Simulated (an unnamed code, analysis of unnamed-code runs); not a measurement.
# Al2ZnS4 (Fd-3m):Zn_Al (−1), core-level shifts

Aim: core-level binding energies of the atoms next to Zn_Al in Al2ZnS4 (Fd-3m), against far atoms. Model: a cell of 56 host atoms with 1 Al taken out and 1 Zn put in, relaxed beforehand.

Calculated with the unnamed code; plane-wave PAW DFT, PBEsol; single point of a charged defect supercell with a full core hole on one atom; PAW set soft_1.

### 1. The starting structure

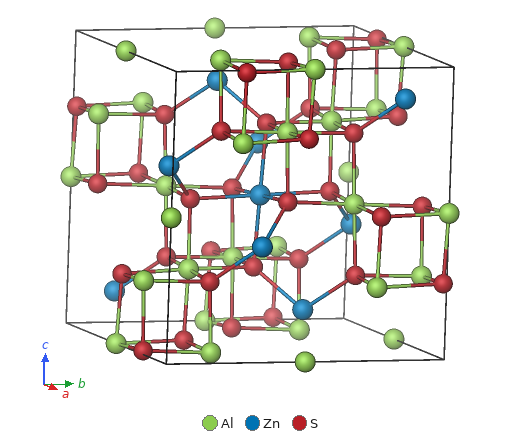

The cell as given, slightly off an axis (aluminium green, zinc blue, sulfur red). Bonds to atoms that aren't drawn are left out. Some periodic images of atoms are drawn too.

The cell holds 56 atoms: 15 Al, 9 Zn and 32 S. Cell: a = 9.974 Å, b = 9.974 Å, c = 9.974 Å, α = 90.0°, β = 90.0°, γ = 90.0°. It derives from Al2ZnS4 (space group Fd-3m). Nearest the centre at fractional (0.625, 0.625, 0.625): Zn12 at 0.00 Å, S44 at 2.46 Å, S26 at 2.47 Å, S56 at 2.47 Å, S48 at 2.47 Å, S40 at 2.47 Å, S51 at 2.47 Å, Al6 at 3.51 Å. The cell carries charge −1.

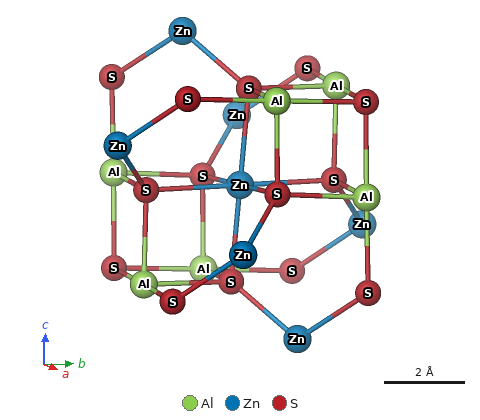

The atoms within 5 Å of the centre.

The cell's shortest repeat is 10.0 Å.

### 2. A core hole on one atom

The cell is charged (−1), so each hole is a run of its own, at one more unit of charge.

core.qm1.Zn_a/input.yaml

```yaml
crystal:
  lattice:
    - [9.97351626, 0.0, 0.0]
    - [0.0, 9.97351626, 0.0]
    - [0.0, 0.0, 9.97351626]
  atoms:
    - { symbol: Al, position: [0.37626709568, 0.37581388564, 0.62554570615] }
    - { symbol: Al, position: [0.37537117918, 0.87446453594, 0.12511624918] }
    - { symbol: Al, position: [0.87490124774, 0.37493576489, 0.12510389553] }
    - { symbol: Al, position: [0.87401541966, 0.87357658264, 0.62469129671] }
    - { symbol: Al, position: [0.37537335872, 0.12469233167, 0.87488802367] }
    - { symbol: Al, position: [0.37624484527, 0.62512058108, 0.37624040159] }
    - { symbol: Al, position: [0.87491021352, 0.12470208887, 0.37534810297] }
    - { symbol: Al, position: [0.87399182273, 0.62425746269, 0.87398039829] }
    - { symbol: Al, position: [0.12513528025, 0.12469723185, 0.62512295472] }
    - { symbol: Al, position: [0.12512704222, 0.62470437009, 0.12509932228] }
    - { symbol: Al, position: [0.62514108585, 0.1247015719, 0.125108721] }
    - { symbol: Zn, position: [0.62513981065, 0.62472563767, 0.62505223893] }
    - { symbol: Al, position: [0.12513777167, 0.37492867342, 0.87487274022] }
    - { symbol: Al, position: [0.12513754128, 0.87446368887, 0.37534825868] }
    - { symbol: Al, position: [0.62556672338, 0.37581313119, 0.37623670947] }
    - { symbol: Al, position: [0.624700395, 0.87355871465, 0.87399051431] }
    - { symbol: Zn_a, position: [0.25003017757, 0.24959931339, 0.25000714089] }
    - { symbol: Zn, position: [0.24873999472, 0.74765299754, 0.74808188733] }
    - { symbol: Zn, position: [0.74809364659, 0.24829280836, 0.74807584257] }
    - { symbol: Zn, position: [0.74810623027, 0.7476756777, 0.24872997073] }
    - { symbol: Zn, position: [0.00022761108, -0.00019716274, 0.00021783569] }
    - { symbol: Zn, position: [0.00152992693, 0.50172877465, 0.50214631187] }
    - { symbol: Zn, position: [0.50216335452, 0.00110577759, 0.50213914613] }
    - { symbol: Zn, position: [0.50216893174, 0.50174363957, 0.00150167846] }
    - { symbol: S, position: [0.38372673622, 0.11537086034, 0.11579470946] }
    - { symbol: S, position: [0.37822708359, 0.61379853063, 0.6142228332] }
    - { symbol: S, position: [0.8856701443, 0.11539081188, 0.61560931881] }
    - { symbol: S, position: [0.8856548322, 0.6151965087, 0.11579818426] }
    - { symbol: S, position: [0.36646408733, 0.36601829851, 0.86725334316] }
    - { symbol: S, position: [0.3664557497, 0.8668338852, 0.36644154775] }
    - { symbol: S, position: [0.86727623379, 0.36602550034, 0.3664298734] }
    - { symbol: S, position: [0.86668036545, 0.86624390116, 0.86666904453] }
    - { symbol: S, position: [0.38358570708, 0.38313908461, 0.38356452385] }
    - { symbol: S, position: [0.38299366987, 0.88336805123, 0.88379189841] }
    - { symbol: S, position: [0.88380741856, 0.38255066067, 0.88378468291] }
    - { symbol: S, position: [0.8838167298, 0.88337639274, 0.38297888629] }
    - { symbol: S, position: [0.36460325555, 0.13400427507, 0.63463002228] }
    - { symbol: S, position: [0.36459811459, 0.63420898752, 0.13441900022] }
    - { symbol: S, position: [0.86655242128, 0.13403136565, 0.13444187262] }
    - { symbol: S, position: [0.8720369716, 0.6355895129, 0.63599473544] }
    - { symbol: S, position: [0.13444083837, 0.36416113893, 0.63461379017] }
    - { symbol: S, position: [0.13445894908, 0.86611915256, 0.13443728589] }
    - { symbol: S, position: [0.6346409061, 0.36417105752, 0.13441301131] }
    - { symbol: S, position: [0.63602409156, 0.87161720633, 0.63599656704] }
    - { symbol: S, position: [0.13446443959, 0.13402431433, 0.86653472935] }
    - { symbol: S, position: [0.13443266195, 0.63420486793, 0.3645717291] }
    - { symbol: S, position: [0.63465259677, 0.13400145018, 0.36457253911] }
    - { symbol: S, position: [0.63601039629, 0.63558141334, 0.87198545762] }
    - { symbol: S, position: [0.11581017189, 0.3832857476, 0.11578415279] }
    - { symbol: S, position: [0.11583318081, 0.88522658707, 0.61561130769] }
    - { symbol: S, position: [0.61425170568, 0.37779277772, 0.61421971891] }
    - { symbol: S, position: [0.61562878616, 0.88522663408, 0.11581067365] }
    - { symbol: S, position: [0.11581741696, 0.11537190591, 0.38370427787] }
    - { symbol: S, position: [0.11581959783, 0.61518231822, 0.88563364887] }
    - { symbol: S, position: [0.61563113849, 0.11537996175, 0.8856460947] }
    - { symbol: S, position: [0.61423733166, 0.61380423161, 0.37819230971] }
basis:
  ecutwfc: 420
  xc_grid: 2
hamiltonian:
  xc: pbesol
  pseudopotentials:
    kind: paw
    core_hole: { Zn_a: "2p" }
    paw: { folder: soft_1 }
    xc_functional: pbe
kpoints:
  mp_grid: { grid: [1, 1, 1] }
magnetization:
  spin_polarized: true
  initial_magnetization: 0
  spin_locking: { lock_magnetization: hard }
scf:
  occupations: { method: fermi_dirac, width: 0.01 }
  max_iter: 60
output: {}
```

Started as:

```bash
$ dft run input.yaml --threads 4 --pin off --max-ram 7536MiB --backend cpu --events-out ev --progress --plain --runs-dir out
```

Numbers of over 12 decimals in the logs are rounded to 6 here.

The program printed:

```text
[... repeated set-up lines and file paths are left out, and long positions are rounded to six places ...]
Warning: at least one further symmetry operation maps every atom of the structure, as the run holds it, onto an atom to within 3.22e-5 (fractional), and is not used: no operation is sought that the atoms, as the run holds them, miss by more than 2.00e-5, [...]
Engine: dft, aarch64-unknown-linux-gnu
Pseudopotentials: kind: paw
Pseudopotential: Al, paw, valence charge 3, recommended cutoff 420 eV (normal), soft_1/Al.paw
Pseudopotential: Zn, paw, valence charge 12, recommended cutoff 420 eV (normal), soft_1/Zn.paw
Pseudopotential: Zn_a, paw, valence charge 13, recommended cutoff 420 eV (normal), soft_1/Zn.paw, 2p core hole on 1 atom (core spin parallel to the valence's): core energy change +1341.911691 eV an atom, in the total energy; scattering error 0.022 eV; [...]
Pseudopotential: S, paw, valence charge 6, recommended cutoff 420 eV (normal), soft_1/S.paw
Several datasets of one element share the cell: Zn, Zn_a
Functional definition: PBEsol
  exchange = pbesol_x
  correlation = pbesol_c
Crystal: 56 atoms, lattice volume = 992.076 Å³
Basis set: ecut = 420 eV, 19381 PW (Γ), exchange–correlation on 144×144×144 points (8 copies of the dense FFT grid, shifted against one another)
Bands: 229, of which v1, the nominal top of the filled ones, is band 173 counted from 1 (172 counted from 0)
Symmetry: 1 space group operations
Space group: P1 (ITA 1), of the structure as read, at distance tolerance 1.0e-4 Å
k-points: 1
Non-local potential: Al, projectors of the file, l = 0: 2, l = 1: 2, l = 2: 1
Non-local potential: Zn, projectors of the file, l = 0: 2, l = 1: 2, l = 2: 3, l = 3: 1
Non-local potential: Zn_a, projectors of the file, l = 0: 2, l = 1: 2, l = 2: 3, l = 3: 1
Non-local potential: S, projectors of the file, l = 0: 2, l = 1: 2, l = 2: 1
PAW form: soft (Blöchl's): semilocal exchange-correlation on the pseudo side does not see the compensation charge
PAW frozen core: Al, regenerated for the run's functional, and the local potential with it (the file was generated under x = pbe(κ = 0.804, μ = 0.219515), c = pbe(β = 0.066725))
PAW frozen core: Zn, regenerated for the run's functional, and the local potential with it (the file was generated under x = pbe(κ = 0.804, μ = 0.219515), c = pbe(β = 0.066725))
PAW frozen core: Zn_a, regenerated for the run's functional, and the local potential with it (the file was generated under x = pbe(κ = 0.804, μ = 0.219515), c = pbe(β = 0.066725))
PAW frozen core: S, regenerated for the run's functional, and the local potential with it (the file was generated under x = pbe(κ = 0.804, μ = 0.219515), c = pbe(β = 0.066725))
PAW one-centre angular grid: Al, 110 points (default); XC on 64 Gauss nodes
PAW one-centre angular grid: Zn, 590 points (default); XC on 64 Gauss nodes
PAW one-centre angular grid: Zn_a, 590 points (default); XC on its mesh's 2673 points in the sphere
PAW one-centre angular grid: S, 110 points (default); XC on 64 Gauss nodes
Initial density: superposition of atomic densities (chi_scale 0.1, normalization cell, long waves kept (reshape's long-wave potential 0.18 eV rms))
Initial wavefunctions: pseudopotential atomic-orbital guess
Functional: x = pbesol(κ = 0.804, μ = 0.123457), c = pbesol(β = 0.046)
SCF iter   1: F=—  HF=-64749.790973 eV  |F-HF|=—  |Δ(HF+E_count)|=         —  Δρ=2.50e-2 (↑2.50e-2 ↓2.50e-2)  dr2=1.96e1  dr2_m=1.54e-9  M=0.000 μB ∫|m|=0.000 μB  β_m=0.30  ethr=3.10e-3  ⟨swp⟩=10.0  Hψ=2650  notcnv=0  defer=66
preconditioner: auto → Resta (q_TF=auto, 2.289 Å⁻¹)  ε∞=4.7  [insulator: Δε(μ)=2.241 eV  Ē_g=11.425 eV  σ=0.010 eV  W_gap=1.00  n_scr=202 (ndim 8)  ℏωp=21.9 eV  f_vac=0.000  D(μ)=0.00/eV (n_scr^D=0)  ε∞_Penn≈4.7]
spin=Collinear: Resta preconditioning applied to the charge; magnetization (m = ρ↑ − ρ↓) channel mixes plain (no charge-response kernel on spin).
SCF iter   2: F=—  HF=-64746.141394 eV  |F-HF|=—  |Δ(HF+E_count)|=    3.65e0  Δρ=1.50e-2 (↑1.50e-2 ↓1.48e-2)  dr2=7.94e0  dr2_m=1.75e-3  M=0.000 μB ∫|m|=0.042 μB  β_m=0.50  ethr=3.10e-3  ⟨swp⟩=2.0  Hψ=846  notcnv=0  defer=98
SCF iter   3: F=—  HF=-64743.878045 eV  |F-HF|=—  |Δ(HF+E_count)|=    2.26e0  Δρ=5.30e-3 (↑5.30e-3 ↓5.30e-3)  dr2=8.90e-1  dr2_m=4.00e-6  M=0.000 μB ∫|m|=0.041 μB  β_m=0.53  ethr=2.30e-3  ⟨swp⟩=3.0  Hψ=884  notcnv=0  defer=102
SCF iter   4: F=—  HF=-64743.706941 eV  |F-HF|=—  |Δ(HF+E_count)|=   1.71e-1  Δρ=2.17e-3 (↑2.17e-3 ↓2.15e-3)  dr2=1.11e-1  dr2_m=7.21e-5  M=0.000 μB ∫|m|=0.042 μB  β_m=0.74  ethr=2.57e-4  ⟨swp⟩=2.0  Hψ=636  notcnv=0  defer=102
SCF iter   5: F=—  HF=-64743.724178 eV  |F-HF|=—  |Δ(HF+E_count)|=   1.72e-2  Δρ=6.42e-4 (↑5.42e-4 ↓6.42e-4)  dr2=1.02e-2  dr2_m=4.89e-5  M=0.000 μB ∫|m|=0.041 μB  β_m=0.69  ethr=3.19e-5  ⟨swp⟩=2.0  Hψ=884  notcnv=0  defer=102
SCF iter   6: F=—  HF=-64743.721748 eV  |F-HF|=—  |Δ(HF+E_count)|=   2.43e-3  Δρ=2.55e-4 (↑2.55e-4 ↓2.29e-4)  dr2=1.78e-3  dr2_m=1.32e-5  M=0.000 μB ∫|m|=0.041 μB  β_m=0.64  ethr=2.94e-6  ⟨swp⟩=2.0  Hψ=712  notcnv=0  defer=102
SCF iter   7: F=—  HF=-64743.721953 eV  |F-HF|=—  |Δ(HF+E_count)|=   2.05e-4  Δρ=1.16e-4 (↑1.13e-4 ↓1.16e-4)  dr2=4.97e-4  dr2_m=3.07e-6  M=0.000 μB ∫|m|=0.041 μB  β_m=0.80  ethr=5.13e-7  ⟨swp⟩=2.0  Hψ=702  notcnv=0  defer=102
SCF iter   8: F=—  HF=-64743.722463 eV  |F-HF|=—  |Δ(HF+E_count)|=   5.10e-4  Δρ=1.05e-4 (↑1.02e-4 ↓1.05e-4)  dr2=2.75e-4  dr2_m=9.73e-8  M=0.000 μB ∫|m|=0.042 μB  β_m=0.67  ethr=1.44e-7  ⟨swp⟩=2.0  Hψ=702  notcnv=0  defer=102
SCF iter   9: F=—  HF=-64743.722404 eV  |F-HF|=—  |Δ(HF+E_count)|=   5.86e-5  Δρ=1.62e-5 (↑1.46e-5 ↓1.62e-5)  dr2=1.31e-5  dr2_m=8.06e-8  M=0.000 μB ∫|m|=0.042 μB  β_m=0.74  ethr=7.95e-8  ⟨swp⟩=2.0  Hψ=702  notcnv=0  defer=102
SCF iter  10: F=—  HF=-64743.723028 eV  |F-HF|=—  |Δ(HF+E_count)|=   6.24e-4  Δρ=9.92e-6 (↑9.92e-6 ↓9.90e-6)  dr2=2.27e-6  dr2_m=7.60e-9  M=0.000 μB ∫|m|=0.042 μB  β_m=0.87  ethr=3.78e-9  ⟨swp⟩=2.0  Hψ=874  notcnv=0  defer=102
SCF iter  11: F=—  HF=-64743.723029 eV  |F-HF|=—  |Δ(HF+E_count)|=   1.59e-6  Δρ=4.24e-6 (↑4.24e-6 ↓4.24e-6)  dr2=3.90e-7  dr2_m=4.92e-11  M=0.000 μB ∫|m|=0.042 μB  β_m=0.74  ethr=6.57e-10  ⟨swp⟩=2.0  Hψ=665  notcnv=0  defer=102
SCF iter  12: F=—  HF=-64743.723029 eV  |F-HF|=—  |Δ(HF+E_count)|=   6.64e-8  Δρ=2.65e-6 (↑2.65e-6 ↓2.64e-6)  dr2=1.46e-7  dr2_m=1.59e-10  M=0.000 μB ∫|m|=0.042 μB  β_m=0.61  ethr=2.89e-11  ⟨swp⟩=4.0  Hψ=1170  notcnv=0
SCF iter  13: F=-64743.723029 eV  HF=-64743.723029 eV  |F-HF|=1.27e-9  |Δ(HF+E_count)|=   3.76e-8  Δρ=6.76e-7 (↑6.73e-7 ↓6.76e-7)  dr2=1.44e-8  dr2_m=2.80e-11  M=0.000 μB ∫|m|=0.042 μB  ethr=2.89e-11  ⟨swp⟩=3.0  Hψ=888  notcnv=0
SCF 1 converged in 13 iterations: F = -64743.723029 eV  dr2 = 1.44e-8
  greatest PAW one-centre occupation: 0.996 electrons in one spin orbital (limit 2), on the Zn atom at site 16 (counted from 0), in its partial waves of l = 2
SCF converged after 13 iterations
Stability checked in part: among states of this total moment the steps that led to this state did not find it unstable. No probe was made; neither looks for a lower state of another moment (fixed_total_moment; see scf.lower_state_search)
Magnetization: 0.0000 μB (173.0000 up, 173.0000 down)
Absolute magnetization: 0.0708 μB (∫|ρ↑−ρ↓|, with the PAW one-centre terms)
Spin contamination: 0.0004 ħ² per cell (⟨S²⟩ above its minimum at these occupations)
Per-site moments (μB) at R_I (Å): [(-3.158265747167888e-5, 0.980227), (-3.3170724195916725e-5, 0.990163), (-3.317950878742124e-5, 0.990181), [... 53 left out ...]
Free energy (F): -64743.723029 eV
Harris-Foulkes:  -64743.723029 eV  (|F-HF|=1.27e-9)
Internal energy: -64743.723029 eV  (E = F + TS)
E sigma→0 (E₀):  -64743.723029 eV
Fermi energy:    7.429613 (↑ 7.427793, ↓ 7.432486) eV
--- Per-component energies (eV) ---
  E_band       = 246.000249
  E_kinetic    = 5112.901627
  E_local      = -24929.630500  (includes V_loc(G=0)·N_el)
  E_nonlocal   = 8612.633948
  E_hartree    = 9566.867805
  E_xc         = -4109.856469
  E_vxc        = -3593.050213  (∫ρ·V_xc dr)
  E_paw        = -42437.779877  (= ΣΔE_a)
  E_vpaw       = -4090.594535  (= ΣTr[D̂ρ^β])
  E_aug_tail   = -0.002205  (compensation charges beyond the density's cutoff)
  E_ewald      = -17909.417363
  E_core_change = 1350.560004  (= ΣΔE_core)
  E_smearing   = -0.000000  (= −TS)
  E_closure    = -0.000000  (closes the sum)
  Σ components = -64743.723029   (vs F -64743.723029, Δ=0.00e0)
```

Run time: 13 s. Hardware: 4 threads of Arm Neoverse V2, shared host; peak memory 1.6 GiB; 51 s of CPU time.

### 3. The other atoms

The same input with the label on another atom. Differences of total energies between atoms of one element are shifts of the binding energy; the hole's own image term cancels, but its interaction with the images of the charged defect depends on where it sits, and is left in.

| atom | shell | distance (Å) | shift from the farthest atom (eV) | time |
| --- | --- | --- | --- | --- |
| Al6 | 2p | 3.51 | -0.08 | 11 s |
| Al10 | 2p | 7.05 | +0.00 | 11 s |
| S44 | 2p | 2.46 | -0.35 | 12 s |
| S32 | 2p | 4.17 | -0.10 | 11 s |
| S49 | 2p | 7.33 | +0.00 | 11 s |
| Zn12 | 2p | 0.00 | -0.82 | 13 s |
| Zn23 | 2p | 4.13 | -0.10 | 13 s |
| Zn17 | 2p | 6.48 | +0.00 | 13 s |

### 4. Results

| Quantity | Value |
| --- | --- |
| shift of Zn 2p on Zn12, 0.0 Å from the centre | -0.82 eV |
| shift of S 2p on S44, 2.5 Å from the centre | -0.35 eV |
| shift of S 2p on S32, 4.2 Å from the centre | -0.10 eV |
| shift of Zn 2p on Zn23, 4.1 Å from the centre | -0.10 eV |

What this shows: The largest shift is -0.82 eV, on Zn12: a lower binding energy, as for an atom that has gained charge or whose hole is screened by the defect's electrons. Total-energy differences hold the final-state screening. The far atom is only some ångströms off, so it stands for the bulk roughly; holes see their images. Limits: sampling at the zone centre alone can move energies of charged and open-shell states by tenths of an eV or more in cells of this size; PBEsol makes the gap too small and tends to spread out bound carriers.

[Logs are printed without paths, hosts, clocks, repeated set-up lines and the standing remarks that a program may print on its own settings, such as how far it seeks lower states.]

[Hosts, paths, dates, database ids (printed as entryN), source tags and the programs' standing remarks are cut or masked in the printed files.]

[For some hosts the program warned that the k-mesh of the response run may be too coarse for force constants and the static dielectric constant; such warnings are not shown here.]
